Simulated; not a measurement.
# Run report: LiIn6P6 (charge +1), single-point calculation

- system: LiIn6P6 (defect cell, 13 atoms in the cell, total charge +1)
- method: DFT, PBEsol, plane waves, PAW, no spin polarisation

The structure derives from a Materials Project entry.

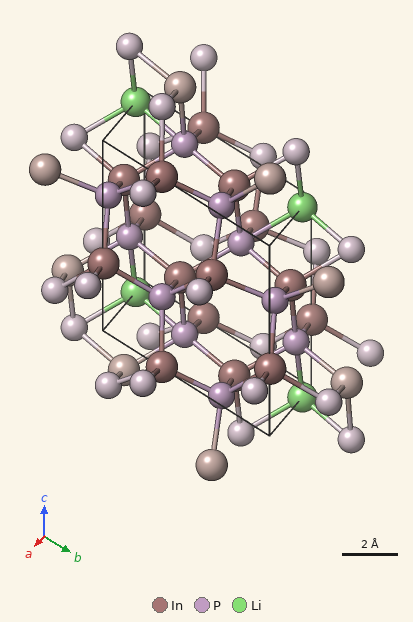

**Figure 1.** The structure (ball-and-stick view of the cell of the calculation, seen slightly off an axis; neighbours outside the cell are drawn fainter). Near neighbours in the crystal (not all of them lie inside the picture): In has 4 P at 2.49 to 2.57 Å; P has 4 In at 2.49 to 2.55 Å; P has 4 In at 2.55 to 2.57 Å and 1 Li at 2.59 Å; Li has 3 P at 2.59 Å.

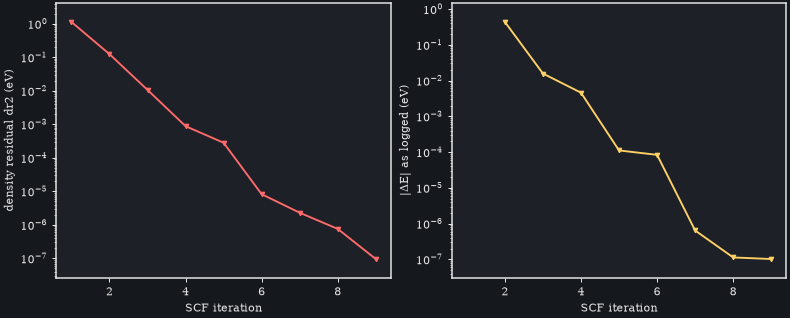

**Figure 2.** Convergence of the self-consistent field: density residual dr2 and size of the energy change against the SCF iteration. The residual falls at every step.

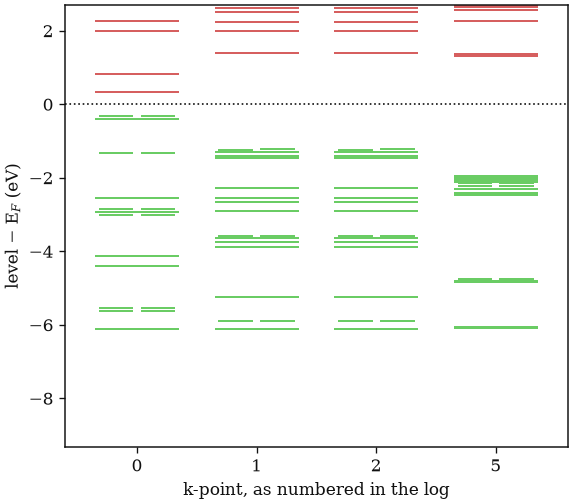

**Figure 3.** Kohn–Sham levels near the Fermi level (dotted) at the few k-points that the log prints; levels within 0.02 eV of each other stand side by side. Among these points the highest filled and lowest empty levels are 0.64 eV apart, which is the gap on the mesh.

The input that produced these results follows, with the program's output.

Input file:
```yaml
crystal:
  lattice:
    - [0.0, 0.0, 6.8109863062]
    - [-6.2230282135, -3.5928670142, 0.0]
    - [6.2230282134, -3.5928670143, 0.0]
  atoms:
    - { symbol: In, position: [0.5016377063, 0.3390385774, 0.3393385277] }
    - { symbol: In, position: [0.5015932074, 1.001843575, 0.6649630442] }
    - { symbol: In, position: [0.5016034631, 0.6646601839, 0.0021436677] }
    - { symbol: In, position: [-0.0083061797, 0.3522245495, 1.002078576] }
    - { symbol: In, position: [-0.0083027788, 1.0017893434, 0.352522812] }
    - { symbol: In, position: [-0.0083151324, 0.6513799003, 0.6516689185] }
    - { symbol: P, position: [0.8728705485, 0.3235934497, 0.3238862021] }
    - { symbol: P, position: [0.872819666, 1.0018019028, 0.6802879949] }
    - { symbol: P, position: [0.8728317123, 0.6799970159, 0.0020946635] }
    - { symbol: P, position: [0.369104843, 0.3328685137, 1.0021627186] }
    - { symbol: P, position: [0.3691085665, 1.0018580054, 0.3331600375] }
    - { symbol: P, position: [0.3690837788, 0.6708129015, 0.6711178194] }
    - { symbol: Li, position: [0.217418125, 0.0018091705, 0.0020982186] }
total_charge: 1
basis:
  ecutwfc: 420
  xc_grid: 2
kpoints:
  mp_grid: { grid: [2, 2, 2], shift: [0.0, 0.0, 0.0] }
hamiltonian:
  xc: pbesol
scf:
  occupations: { method: gaussian, width: 0.02 }
  eigensolver: { kind: davidson }
output:
  forces: true
  eigenvalues: true
```

Launch command:
```bash
dft run input.yaml --threads 4 --pin off --max-ram 8192MiB --backend cpu --events-out ev --progress --plain --runs-dir out
```

Output:
```
Warning: the atoms were moved onto the symmetric positions of the space group found under crystal.symmetry.tolerance 1.0e-5 (fractional; no operation is sought that the atoms, as they stand in a round, miss by more than twice it, and no atom is moved by as much as it), and the run uses the moved positions. Before a round's move an operation carried an atom to 1.13e-4 Å from where it should land, the largest such distance. Atom 11 (counting from 0) moved farthest, by 5.64e-5 Å; the longest move in fractions of the cell, of whichever atom, is 0.66 of the tolerance, in 1 round. To run the atoms as typed, lower crystal.symmetry.tolerance until the operations that they miss are no longer found, or set crystal.symmetry.detect: false (a key that needs symmetry detection or time reversal refuses this as the deck is read). The positions used, in the order of the run's atom list: position: [0.5016377063, 0.339040625176923, 0.3393364799230769]; position: [0.50159833525, 1.0018456939769231, 0.6649595414230769]; position: [0.50159833525, 0.6646636866769231, 0.002141548723076962]; position: [-0.008304479249999969, 0.3522257533769231, 1.002081887073077]; position: [-0.008304479250000031, 1.001786032326923, 0.3525216081230769]; position: [-0.0083151324, 0.6513764820269231, 0.6516723367730769]; position: [0.8728705485, 0.3235918985269231, 0.3238877532730769]; position: [0.87282568915, 1.001800355776923, 0.6802904327730769]; position: [0.87282568915, 0.6799945780269231, 0.00209621052307693]; position: [0.36910670475, 0.33286634822692307, 1.002158289373077]; position: [0.36910670475, 1.001862434626923, 0.3331622029730769]; position: [0.3690837788, 0.6708174330769231, 0.6711132878230769]; position: [0.217418125, 0.0018057671769230366, 0.0021016219230769136]; The lattice was moved too: crystal.lattice keeps the space group found at crystal.symmetry.tolerance 1.0e-5 only nearly: the operation that it misses by the most changes a squared length by the fraction 1.18e-11. The run uses the lattice that is a stretch of the typed one, with no rotation, onto the one that keeps every operation to a double's rounding (on a very oblique basis the stretch itself rounds by more); the deck's lattice vector that moved farthest moved by 2.11e-11 Å. To run the lattice as typed, set crystal.symmetry.detect: false, as for the atoms. crystal.lattice made exact, in Å and degrees: [[0.0, 0.0, 6.8109863062], [-6.2230282134894335, -3.5928670141816985, 0.0], [6.223028213410567, -3.5928670143183012, 0.0]]. Pasted over the deck's crystal.lattice, beside positions in fractional coordinates, it runs the same cell (given as lengths and angles, that cell in the form's own orientation, a rigid turn of the misfit's size from the one run here, for which a checkpoint.post_process_only pass over this run's state can be refused: where this run relaxes nothing, give such a pass this deck's own crystal.lattice, as typed; behind a relaxation, as crystal.lattice, the state's own cell, identity.cell in its checkpoint.json), and a matrix so pasted ends this notice, except on a very skew basis of the lattice, where the rounding of the pasted numbers themselves can read as a misfit: the cell is then moved again, and that move is told again. The lattice as run is in this notice's lattice.as_run_ang field (Run.prep()["deck_notices"] in Python, the deck_notice line of an events file, deck_notices of dft run --dry-run=json, or deck_notices in record.json in the deck's checkpoint.write directory).
Engine: dft, x86_64-unknown-linux-gnu
Pseudopotentials: kind: paw
Pseudopotential: In, paw, valence charge 13, recommended cutoff 420 eV (normal), In.paw
Pseudopotential: P, paw, valence charge 5, recommended cutoff 420 eV (normal), P.paw
Pseudopotential: Li, paw, valence charge 3, recommended cutoff 420 eV (normal), Li.paw
Functional definition: PBEsol
  exchange = pbesol_x
  correlation = pbesol_c
Crystal: 13 atoms, lattice volume = 304.567 Å³
Basis set: ecut = 420 eV, 5963 PW (Γ), exchange–correlation on 96×100×100 points (8 copies of the dense FFT grid, shifted against one another)
Bands: 68, of which v1, the nominal top of the filled ones, is band 55 counted from 1 (54 counted from 0)
Symmetry: 2 space group operations
Space group: Cm (ITA 8), of the structure as read, at distance tolerance 6.7e-5 Å
k-points: 6 of 8
Non-local potential: In, projectors of the file, l = 0: 2, l = 1: 2, l = 2: 2, l = 3: 2
Non-local potential: P, projectors of the file, l = 0: 2, l = 1: 2, l = 2: 2
Non-local potential: Li, projectors of the file, l = 0: 3, l = 1: 2, l = 2: 1
PAW form: soft (Blöchl's): semilocal exchange-correlation on the pseudo side does not see the compensation charge
PAW frozen core: In, regenerated for the run's functional, and the local potential with it (the file was generated under x = pbe(κ = 0.804, μ = 0.2195149727645171), c = pbe(β = 0.06672455060314922))
PAW frozen core: P, regenerated for the run's functional, and the local potential with it (the file was generated under x = pbe(κ = 0.804, μ = 0.2195149727645171), c = pbe(β = 0.06672455060314922))
PAW one-centre angular grid: In, 590 points (default); XC on 64 Gauss nodes
PAW one-centre angular grid: P, 110 points (default); XC on 64 Gauss nodes
PAW one-centre angular grid: Li, 110 points (default); XC on 64 Gauss nodes
Initial density: superposition of atomic densities (neutral atoms scaled as one to the charged cell's electrons: chi_scale 0, normalization atom), corrected by the library's trained network
Initial wavefunctions: pseudopotential atomic-orbital guess
Functional: x = pbesol(κ = 0.804, μ = 0.12345679012345678), c = pbesol(β = 0.046)
SCF iter   1: F=—  HF=-37806.759408 eV  |F-HF|=—  |Δ(HF+E_count)|=         —  Δρ=1.63e-2  dr2=1.13e0  ethr=1.77e-3  ⟨swp⟩=15.2  Hψ=2145  notcnv=0
preconditioner: auto → Resta (q_TF=auto, 2.302 Å⁻¹)  ε∞=3.6  [insulator: Δε(μ)=0.563 eV  Ē_g=13.600 eV  σ=0.020 eV  W_gap=1.00  n_scr=70 (ndim 8)  ℏωp=22.1 eV  f_vac=0.022  D(μ)=0.00/eV (n_scr^D=0)  ε∞_Penn≈3.6]
SCF iter   2: F=—  HF=-37806.324026 eV  |F-HF|=—  |Δ(HF+E_count)|=   4.35e-1  Δρ=4.48e-3  dr2=1.24e-1  ethr=1.03e-3  ⟨swp⟩=3.3  Hψ=974  notcnv=0  defer=1
iter 3 solved again at ethr=9.79e-6 eV; its pass at ethr=1.12e-4 eV (dr2=1.08e-2 eV) is discarded
SCF iter   3: F=—  HF=-37806.308361 eV  |F-HF|=—  |Δ(HF+E_count)|=   1.57e-2  Δρ=1.61e-3  dr2=1.06e-2  ethr=9.79e-6  ⟨swp⟩=4.3  Hψ=2006  notcnv=0
automatic band count: iteration 3 solves 62 bands in place of 68: the levels show a gap, and the empty bands left out lie too high to hold charge; the band table lists the bands solved (type scf.n_extra_bands for more)
SCF iter   4: F=—  HF=-37806.303790 eV  |F-HF|=—  |Δ(HF+E_count)|=   4.57e-3  Δρ=4.64e-4  dr2=8.79e-4  ethr=9.60e-6  ⟨swp⟩=3.2  Hψ=916  notcnv=0
SCF iter   5: F=—  HF=-37806.303679 eV  |F-HF|=—  |Δ(HF+E_count)|=   1.11e-4  Δρ=2.29e-4  dr2=2.81e-4  ethr=7.99e-7  ⟨swp⟩=3.3  Hψ=808  notcnv=0
SCF iter   6: F=—  HF=-37806.303595 eV  |F-HF|=—  |Δ(HF+E_count)|=   8.36e-5  Δρ=4.14e-5  dr2=8.22e-6  ethr=2.56e-7  ⟨swp⟩=3.2  Hψ=828  notcnv=0
SCF iter   7: F=—  HF=-37806.303596 eV  |F-HF|=—  |Δ(HF+E_count)|=   6.41e-7  Δρ=2.20e-5  dr2=2.30e-6  ethr=7.47e-9  ⟨swp⟩=5.0  Hψ=1226  notcnv=0
SCF iter   8: F=—  HF=-37806.303596 eV  |F-HF|=—  |Δ(HF+E_count)|=   1.13e-7  Δρ=1.14e-5  dr2=7.57e-7  ethr=2.09e-9  ⟨swp⟩=3.0  Hψ=766  notcnv=0
SCF iter   9: F=-37806.303596 eV  HF=-37806.303596 eV  |F-HF|=7.19e-8  |Δ(HF+E_count)|=   1.02e-7  Δρ=4.06e-6  dr2=9.55e-8  ethr=6.88e-10  ⟨swp⟩=4.0  Hψ=866  notcnv=0
SCF 1 converged in 9 iterations: F = -37806.303596 eV  dr2 = 9.55e-8
  Residual-converged pass: ⟨swp⟩=4.0  Hψ=1135  notcnv=0  max |occ|·‖R‖ = 5.3e-6 eV (tolerance 6.7e-6 eV)  dr2=8.61e-8  dr2_onsite=4.01e-9  max |Δocc| = 1.2e-118
  greatest PAW one-centre occupation: 1.000 electrons in one spin orbital (limit 2), on the Li atom at site 12 (counted from 0), in its partial waves of l = 0
SCF converged after 9 iterations
Free energy (F): -37806.303596 eV
Harris-Foulkes:  -37806.303596 eV  (|F-HF|=7.19e-8)
Internal energy: -37806.303596 eV  (E = F + TS)
E sigma→0 (E₀):  -37806.303596 eV
Fermi energy:    7.370393 eV
--- Per-component energies (eV) ---
  E_band       = -381.226507
  E_kinetic    = 1894.104097
  E_local      = -8395.236979  (includes V_loc(G=0)·N_el)
  E_nonlocal   = 2380.734971
  E_hartree    = 3293.608315
  E_xc         = -1647.299600
  E_vxc        = -964.579754  (∫ρ·V_xc dr)
  E_paw        = -27854.050468  (= ΣΔE_a)
  E_vpaw       = -1883.472875  (= ΣTr[D̂ρ^β])
  E_aug_tail   = 0.000184  (compensation charges beyond the density's cutoff)
  E_ewald      = -7479.856108
  E_core_change = 1.691991  (= ΣΔE_core)
  E_smearing   = -0.000000  (= −TS)
  E_closure    = 0.000000  (closes the sum)
  E_deformation_potential = 13.491127  (in the stress; not in F)
  Σ components = -37806.303596   (vs F -37806.303596, Δ=0.00e0)
--- Forces (eV/Å), atoms counted from 1 ---
  atom   1  In     0.00000000     0.00356044     0.00157610
  atom   2  In     0.00252612    -0.00146038     0.00135648
  atom   3  In    -0.00252612    -0.00146038     0.00135648
  atom   4  In     0.00497041     0.00266650    -0.00213652
  atom   5  In    -0.00497041     0.00266650    -0.00213652
  atom   6  In    -0.00000000    -0.00540337    -0.00250495
  atom   7  P      0.00000000     0.00059555     0.00184993
  atom   8  P      0.00123190    -0.00065631     0.00321046
  atom   9  P     -0.00123190    -0.00065631     0.00321046
  atom  10  P      0.00124107     0.00148165    -0.00203737
  atom  11  P     -0.00124107     0.00148165    -0.00203737
  atom  12  P     -0.00000000    -0.00229007    -0.00116796
  atom  13  Li    -0.00000000    -0.00052863    -0.00051551
  max |Σ_I F_I| component: 2.37e-5 eV/Å
--- Band table (eV; the first three rows and the last of 6) ---
  k-point 0: bands = ["-38.6830", "-7.2148", "-7.2148", "-7.1895", "-7.1895", "-7.1796", "-7.0545", "-7.0489", "-7.0489", "-7.0381", "-7.0249", "-7.0249", "-7.0188", "-6.9868", "-6.9868", "-6.9788", "-6.9734", "-6.9691", "-6.9690", "-6.9281", "-6.9281", "-6.9212", "-6.9180", "-6.9116", "-6.9116", "-6.9054", "-6.9053", "-6.8834", "-6.8833", "-6.8819", "-6.8808", "-4.4550", "-2.7396", "-2.3106", "-2.3104", "-2.1995", "-2.1993", "1.2624", "1.7356", "1.7360", "1.8167", "1.8171", "2.9822", "3.2336", "4.3537", "4.3538", "4.4488", "4.5294", "4.5294", "4.8312", "6.0324", "6.0325", "6.9717", "7.0476", "7.0478", "7.6926", "8.2026", "9.3656", "9.6378", "10.6446", "10.6449", "11.1407"]
  k-point 1: bands = ["-38.6830", "-7.2370", "-7.2118", "-7.2111", "-7.1784", "-7.1339", "-7.1307", "-7.0302", "-7.0260", "-7.0246", "-7.0219", "-7.0157", "-7.0106", "-6.9914", "-6.9899", "-6.9854", "-6.9836", "-6.9644", "-6.9600", "-6.9454", "-6.9337", "-6.9275", "-6.9222", "-6.9206", "-6.9069", "-6.9007", "-6.8961", "-6.8953", "-6.8773", "-6.8747", "-6.8655", "-3.6948", "-3.6420", "-2.8047", "-2.2514", "-2.1968", "-2.0705", "1.2491", "1.4790", "1.4876", "2.1155", "3.4771", "3.6276", "3.7234", "3.7835", "3.7897", "4.4754", "4.7236", "4.8263", "5.0841", "5.9147", "5.9685", "6.0835", "6.1401", "6.1555", "8.7619", "9.3614", "9.6199", "9.8865", "9.9818", "10.2443", "10.5740"]
  k-point 2: bands = ["-38.6830", "-7.2370", "-7.2118", "-7.2111", "-7.1784", "-7.1339", "-7.1307", "-7.0302", "-7.0260", "-7.0246", "-7.0219", "-7.0157", "-7.0106", "-6.9914", "-6.9899", "-6.9855", "-6.9836", "-6.9644", "-6.9599", "-6.9454", "-6.9337", "-6.9275", "-6.9222", "-6.9206", "-6.9069", "-6.9007", "-6.8961", "-6.8953", "-6.8773", "-6.8747", "-6.8655", "-3.6948", "-3.6419", "-2.8049", "-2.2515", "-2.1968", "-2.0702", "1.2486", "1.4790", "1.4877", "2.1158", "3.4771", "3.6277", "3.7236", "3.7836", "3.7896", "4.4753", "4.7233", "4.8262", "5.0843", "5.9148", "5.9685", "6.0835", "6.1400", "6.1555", "8.7620", "9.3612", "9.6199", "9.8867", "9.9819", "10.2442", "10.5731"]
  k-point 5: bands = ["-38.6830", "-7.2203", "-7.1947", "-7.1856", "-7.1853", "-7.1604", "-7.1555", "-7.0215", "-7.0156", "-7.0112", "-7.0109", "-7.0047", "-7.0017", "-6.9991", "-6.9983", "-6.9977", "-6.9928", "-6.9890", "-6.9818", "-6.9279", "-6.9232", "-6.9208", "-6.9147", "-6.9111", "-6.9053", "-6.8989", "-6.8984", "-6.8941", "-6.8855", "-6.8831", "-6.8750", "-3.1347", "-3.0955", "-3.0943", "-3.0345", "-2.4788", "-2.4236", "1.2956", "1.3233", "2.5347", "2.5553", "2.6077", "2.6136", "4.8949", "4.9544", "5.0794", "5.1546", "5.1556", "5.2247", "5.2255", "5.2534", "5.2971", "5.3487", "5.3785", "5.4172", "8.6873", "8.7466", "9.6361", "9.9331", "10.0084", "10.0588", "10.1302"]
```

Key numbers:

```tsv
quantity	value
outcome	converged
electrons treated	110
free energy	−37806.3036 eV
Fermi energy	7.370 eV
gap on the k-point mesh	0.64 eV
largest force (length of the vector)	0.006 eV/Å
hardware	4 threads of Intel Xeon @ 2.60GHz (Ice Lake), 24 GiB of memory available, shared host
wall time	3.4 s (CPU time 12 s)
peak memory	0.92 GiB
```

Settings chosen away from the usual ones: scf.eigensolver.kind set to davidson. The program warns: the structure was made exactly symmetric.
